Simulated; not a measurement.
**C2H8SSi: geometry relaxation**

- system: C2H8SSi
- method: RKS PBE0-D4/def2-TZVP

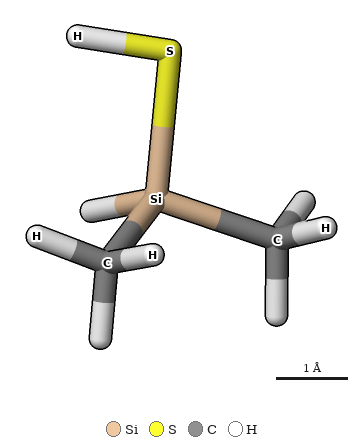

Figure 1. The input geometry (stick view, seen at a tilt). Bond lengths as drawn: C–H 1.09 Å, C–Si 1.86 to 1.87 Å, H–S 1.34 Å, H–Si 1.49 Å and S–Si 2.15 Å.

Input:
```yaml
crystal:
  periodic: [false, false, false]
  atoms:
    - {symbol: Si, position_ang: [-0.042933, -0.233941, -0.229749]}
    - {symbol: S, position_ang: [2.078291, 0.106237, -0.113134]}
    - {symbol: C, position_ang: [-0.619322, -0.287578, -2.003864]}
    - {symbol: C, position_ang: [-0.818476, 1.171879, 0.718199]}
    - {symbol: H, position_ang: [-0.358001, -1.535245, 0.422817]}
    - {symbol: H, position_ang: [2.413933, -1.024863, -0.755360]}
    - {symbol: H, position_ang: [-1.698893, -0.458923, -2.048934]}
    - {symbol: H, position_ang: [-0.396420, 0.653785, -2.511209]}
    - {symbol: H, position_ang: [-0.127802, -1.093692, -2.553320]}
    - {symbol: H, position_ang: [-0.556089, 2.133763, 0.270982]}
    - {symbol: H, position_ang: [-1.907621, 1.079161, 0.709325]}
    - {symbol: H, position_ang: [-0.485625, 1.173914, 1.758038]}
basis:
  gaussian: {orbitals: def2-TZVP}
hamiltonian: {xc: pbe0, dispersion: d4}
relax: {f_tol: 0.005, max_steps: 200}
```

Machine: 8 threads of Intel Xeon, 54 GiB of memory available, shared host.

Command:
```bash
dft run in.yaml --threads 8 --pin off --events-out ev --progress --plain --max-ram 19148MiB
```

Output:
```
Functional definition: PBE0
  name "PBE0"
  cite "Adamo & Barone, J. Chem. Phys. 110, 6158 (1999) doi:10.1063/1.478522"
  cite "Perdew, Burke & Ernzerhof, Phys. Rev. Lett. 77, 3865 (1996) doi:10.1103/PhysRevLett.77.3865"
  parent pbe
  parameter a = 0.25
  parameter kappa = 0.804
  parameter beta = 0.06672455060314922
  exchange = (1 - a)*pbe_x(kappa = kappa, mu = beta*pi^2/3) + a*exact_x
  correlation = pbe_c(beta = beta)
1251 factors; their error is unknown
mean field evaluation 1: about -20901.1874 eV, gradient 6.5e1 eV
mean field evaluation 2: about -20898.2874 eV, gradient 6.8e1 eV
mean field evaluation 4: about -20910.6168 eV, gradient 2.6e0 eV
mean field evaluation 8: about -20910.6325 eV, gradient 1.8e-2 eV
mean field evaluation 16: about -20910.6803 eV, gradient 1.9e-4 eV
mean field -20910.68030455 eV, -768.4533274240 hartree, gradient 1.5e-5 eV, S^2 0.000000; 0 other end points of the search recorded, 0 dependent functions left out
the calculation of the forces begins
reference -20910.68033618 eV, -768.4533285864 hartree; 25, 25 occupied and 159, 159 virtual orbitals, 1251 factors
relax step   1: F+E_penalty+E_count = -20910.90214600 eV  Δ(F+E_penalty+E_count) = +0.000e0 eV  max|allowed force component| = 4.908e-2 eV/Å  Δτ_max = 0.0000 Å  (27 SCF iters, accepted)
these checks for a lower state are left out or cut short: starts, cluster_reference, orbital_swaps, neighbouring_geometries, increment
1251 factors; their error is unknown
mean field -20910.68037642 eV, -768.4533300653 hartree, gradient 9.2e-6 eV, S^2 0.000000; 0 other end points of the search recorded, 0 dependent functions left out
the calculation of the forces begins
reference -20910.68040806 eV, -768.4533312280 hartree; 25, 25 occupied and 159, 159 virtual orbitals, 1251 factors
relax step   2: F+E_penalty+E_count = -20910.90223126 eV  Δ(F+E_penalty+E_count) = -8.526e-5 eV  max|allowed force component| = 1.301e-2 eV/Å  Δτ_max = 0.0085 Å  (31 SCF iters, accepted)
these checks for a lower state are left out or cut short: starts, cluster_reference, orbital_swaps, neighbouring_geometries, increment
1251 factors; their error is unknown
mean field evaluation 32: about -20910.6804 eV, gradient 9.2e-6 eV
mean field -20910.68039222 eV, -768.4533306459 hartree, gradient 9.2e-6 eV, S^2 0.000000; 0 other end points of the search recorded, 0 dependent functions left out
the calculation of the forces begins
reference -20910.68042386 eV, -768.4533318087 hartree; 25, 25 occupied and 159, 159 virtual orbitals, 1251 factors
relax step   3: F+E_penalty+E_count = -20910.90226053 eV  Δ(F+E_penalty+E_count) = -2.927e-5 eV  max|allowed force component| = 8.284e-3 eV/Å  Δτ_max = 0.0070 Å  (31 SCF iters, accepted)
these checks for a lower state are left out or cut short: starts, cluster_reference, orbital_swaps, neighbouring_geometries, increment
1251 factors; their error is unknown
mean field -20910.68038322 eV, -768.4533303152 hartree, gradient 9.2e-6 eV, S^2 0.000000; 0 other end points of the search recorded, 0 dependent functions left out
the calculation of the forces begins
reference -20910.68041487 eV, -768.4533314780 hartree; 25, 25 occupied and 159, 159 virtual orbitals, 1251 factors
relax step   4: F+E_penalty+E_count = -20910.90227608 eV  Δ(F+E_penalty+E_count) = -1.556e-5 eV  max|allowed force component| = 7.969e-3 eV/Å  Δτ_max = 0.0061 Å  (31 SCF iters, accepted)
these checks for a lower state are left out or cut short: starts, cluster_reference, orbital_swaps, neighbouring_geometries, increment
1251 factors; their error is unknown
mean field -20910.68039217 eV, -768.4533306441 hartree, gradient 9.2e-6 eV, S^2 0.000000; 0 other end points of the search recorded, 0 dependent functions left out
the calculation of the forces begins
reference -20910.68042382 eV, -768.4533318070 hartree; 25, 25 occupied and 159, 159 virtual orbitals, 1251 factors
relax step   5: F+E_penalty+E_count = -20910.90228407 eV  Δ(F+E_penalty+E_count) = -7.990e-6 eV  max|allowed force component| = 3.146e-3 eV/Å  Δτ_max = 0.0043 Å  (31 SCF iters, accepted)
1251 factors; their error is unknown
mean field evaluation 64: about -20910.6804 eV, gradient 1.8e-4 eV
```

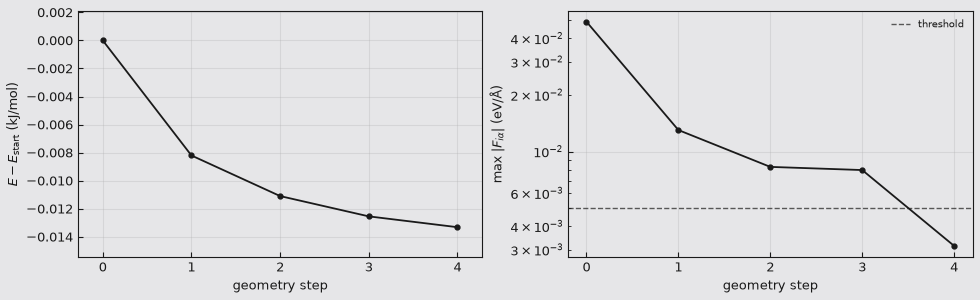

Figure 2. Progress of the relaxation, step by step (the first geometry is step 0 here and step 1 in the log).

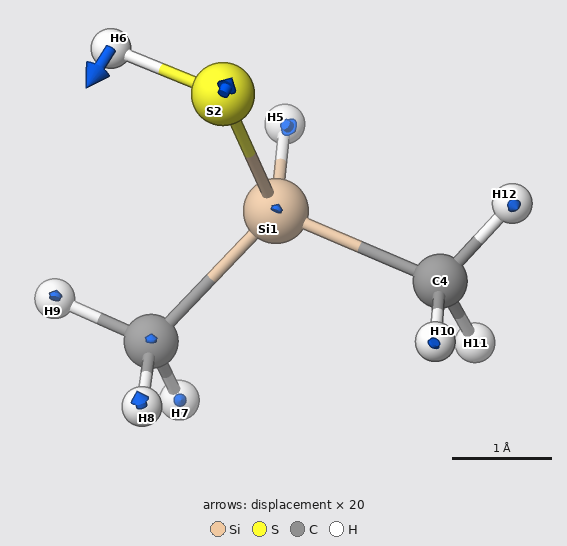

Figure 3. The starting structure with the displacements as blue arrows, magnified 20 times (ball-and-stick view, seen at a tilt). The two geometries are laid on each other by the best rigid fit. The energy falls by 0.01 kJ/mol in 4 geometry steps. Largest force component: 0.049 eV/Å at the start, 0.0031 eV/Å at the end. The largest move after the best rigid fit is that of H6, 0.025 Å. Largest moves by element: H 0.025 Å, S 0.011 Å, C 0.004 Å, Si 0.004 Å. (Atoms are counted from 1 in the order of the input.)

```
mean field -20910.68039217 eV, -768.4533306441 hartree, gradient 2.2e-5 eV, S^2 0.000000; 1 other end points of the search recorded, 0 dependent functions left out
the calculation of the forces begins
reference -20910.68042382 eV, -768.4533318070 hartree; 25, 25 occupied and 159, 159 virtual orbitals, 1251 factors
Total energy: -20910.90231572 eV, -768.4614861839 hartree
Atom 0 at    -0.041974    -0.236092    -0.226245 Å, force    -0.002591     0.000573     0.000017 eV/Å
Atom 1 at     2.077712     0.099359    -0.104043 Å, force     0.003146    -0.002117    -0.000545 eV/Å
Atom 2 at    -0.615747    -0.288690    -2.001475 Å, force     0.001926     0.001376    -0.000193 eV/Å
Atom 3 at    -0.819233     1.171706     0.718518 Å, force     0.000828     0.001171    -0.001433 eV/Å
Atom 4 at    -0.367345    -1.535745     0.425540 Å, force     0.000091     0.000791    -0.000477 eV/Å
Atom 5 at     2.411256    -1.013742    -0.778153 Å, force    -0.000696     0.001958     0.001103 eV/Å
Atom 6 at    -1.695965    -0.455170    -2.048424 Å, force    -0.000803    -0.000487    -0.000238 eV/Å
Atom 7 at    -0.387443     0.651309    -2.509044 Å, force    -0.000578    -0.000530     0.000604 eV/Å
Atom 8 at    -0.126958    -1.097383    -2.549665 Å, force    -0.000452    -0.000194     0.000953 eV/Å
Atom 9 at    -0.559257     2.132499     0.267523 Å, force    -0.000351    -0.001004    -0.000316 eV/Å
Atom 10 at    -1.908181     1.076677     0.711026 Å, force    -0.000580    -0.000364     0.001083 eV/Å
Atom 11 at    -0.485822     1.179769     1.758232 Å, force     0.000059    -0.001173    -0.000558 eV/Å
Dipole moment:    -0.279311    -0.050004    -0.159820 e Å
```

Trajectory as extended XYZ (Å, eV, eV/Å), 5 frames, from step=1 to step=5:
```
12
Properties=species:S:1:pos:R:3:forces:R:3 step=1 energy=-20910.90215
Si   -0.0429   -0.2339   -0.2297    0.0491   0.0021  -0.0069
S     2.0783    0.1062   -0.1131   -0.0168  -0.0045   0.0034
C    -0.6193   -0.2876   -2.0039   -0.0112  -0.0016   0.0030
C    -0.8185    1.1719    0.7182   -0.0103  -0.0020  -0.0016
H    -0.3580   -1.5352    0.4228   -0.0093  -0.0027   0.0011
H     2.4139   -1.0249   -0.7554   -0.0021   0.0027  -0.0023
H    -1.6989   -0.4589   -2.0489   -0.0016  -0.0003  -0.0033
H    -0.3964    0.6538   -2.5112    0.0013   0.0003   0.0012
H    -0.1278   -1.0937   -2.5533    0.0009   0.0001   0.0014
H    -0.5561    2.1338    0.2710    0.0003  -0.0004   0.0019
H    -1.9076    1.0792    0.7093   -0.0009   0.0019   0.0015
H    -0.4856    1.1739    1.7580    0.0006   0.0044   0.0007
12
Properties=species:S:1:pos:R:3:forces:R:3 step=2 energy=-20910.90223
Si   -0.0404   -0.2345   -0.2287    0.0042   0.0028   0.0005
S     2.0798    0.1044   -0.1097   -0.0130  -0.0072  -0.0018
C    -0.6187   -0.2878   -2.0022    0.0034   0.0000  -0.0031
C    -0.8188    1.1713    0.7175   -0.0006   0.0020   0.0022
H    -0.3606   -1.5350    0.4234    0.0003  -0.0022   0.0016
H     2.4123   -1.0214   -0.7629    0.0034   0.0028  -0.0009
H    -1.6986   -0.4571   -2.0476    0.0020  -0.0004   0.0029
H    -0.3938    0.6531   -2.5097    0.0000   0.0003  -0.0013
H    -0.1285   -1.0948   -2.5515   -0.0005  -0.0007  -0.0023
H    -0.5564    2.1330    0.2700    0.0001   0.0012   0.0005
H    -1.9079    1.0782    0.7075    0.0012  -0.0020   0.0001
H    -0.4872    1.1751    1.7578   -0.0004   0.0034   0.0017
12
Properties=species:S:1:pos:R:3:forces:R:3 step=3 energy=-20910.90226
Si   -0.0408   -0.2350   -0.2276   -0.0083  -0.0047  -0.0017
S     2.0788    0.1018   -0.1078    0.0045   0.0007   0.0008
C    -0.6178   -0.2881   -2.0017    0.0036   0.0008  -0.0026
C    -0.8193    1.1715    0.7178    0.0039   0.0026   0.0017
H    -0.3625   -1.5353    0.4244   -0.0012   0.0000   0.0005
H     2.4133   -1.0186   -0.7693   -0.0027   0.0025   0.0003
H    -1.6978   -0.4560   -2.0476    0.0011  -0.0004   0.0019
H    -0.3913    0.6523   -2.5093   -0.0006   0.0000  -0.0006
H    -0.1283   -1.0958   -2.5506   -0.0007  -0.0006  -0.0010
H    -0.5572    2.1329    0.2694   -0.0001   0.0006  -0.0003
H    -1.9083    1.0781    0.7079    0.0009  -0.0028   0.0000
H    -0.4877    1.1767    1.7581   -0.0005   0.0013   0.0010
12
Properties=species:S:1:pos:R:3:forces:R:3 step=4 energy=-20910.90228
Si   -0.0414   -0.2357   -0.2268   -0.0080  -0.0007  -0.0002
S     2.0779    0.1007   -0.1058    0.0076  -0.0014  -0.0004
C    -0.6166   -0.2885   -2.0015    0.0028   0.0010  -0.0012
C    -0.8192    1.1716    0.7182    0.0016   0.0015  -0.0001
H    -0.3648   -1.5357    0.4252   -0.0010   0.0010  -0.0005
H     2.4117   -1.0157   -0.7743   -0.0007   0.0026   0.0010
H    -1.6968   -0.4556   -2.0480   -0.0002  -0.0006   0.0005
H    -0.3891    0.6517   -2.5091   -0.0007  -0.0004   0.0005
H    -0.1276   -1.0968   -2.5501   -0.0007  -0.0005   0.0003
H    -0.5578    2.1327    0.2686   -0.0002  -0.0006  -0.0008
H    -1.9082    1.0776    0.7092   -0.0003  -0.0013   0.0010
H    -0.4870    1.1783    1.7583   -0.0002  -0.0006  -0.0001
12
Properties=species:S:1:pos:R:3:forces:R:3 step=5 energy=-20910.90228
Si   -0.0420   -0.2361   -0.2262   -0.0026   0.0006   0.0000
S     2.0777    0.0994   -0.1040    0.0031  -0.0021  -0.0005
C    -0.6157   -0.2887   -2.0015    0.0019   0.0014  -0.0002
C    -0.8192    1.1717    0.7185    0.0008   0.0012  -0.0014
H    -0.3673   -1.5357    0.4255    0.0001   0.0008  -0.0005
H     2.4113   -1.0137   -0.7782   -0.0007   0.0020   0.0011
H    -1.6960   -0.4552   -2.0484   -0.0008  -0.0005  -0.0002
H    -0.3874    0.6513   -2.5090   -0.0006  -0.0005   0.0006
H    -0.1270   -1.0974   -2.5497   -0.0005  -0.0002   0.0010
H    -0.5593    2.1325    0.2675   -0.0004  -0.0010  -0.0003
H    -1.9082    1.0767    0.7110   -0.0006  -0.0004   0.0011
H    -0.4858    1.1798    1.7582    0.0001  -0.0012  -0.0006
```

Summary:

```csv
quantity,value
outcome,converged
total energy,−20910.9023 eV
mean-field energy,−20910.6804 eV
dispersion energy,−0.2219 eV
SCF solution under orbital rotations,stable
largest force (length of the vector) at the end,0.004 eV/Å
dipole moment,1.56 D
wall time,7.5 s (CPU time 43 s)
peak memory,0.6 GiB
```
